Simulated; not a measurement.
# Ga₂CdSe₄ seen along its three axes

Ga₂CdSe₄ in the tetragonal space group I4̄; a = 5.740 Å and c = 10.807 Å. Cell and atoms were relaxed with PBE with D3(BJ) dispersion.

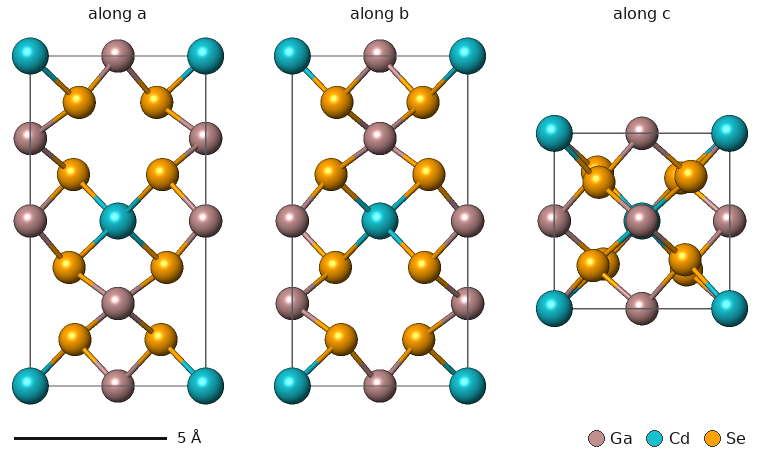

Down c the outline of the cell is a square, 5.74 Å on a side. The other two views show the cell's height c = 10.81 Å.

Atoms that lie behind one another merge in such a view: the 27 balls drawn show at 20 places down a, 20 places down b and 17 places down c.

Cost of the run (cell relaxation, PBE+D3(BJ), CdGa2Se4, 7 atoms, k-mesh 6×6×6, cutoff 420 eV): 76 s of wall time on 4 threads of Arm Neoverse V1, shared host.
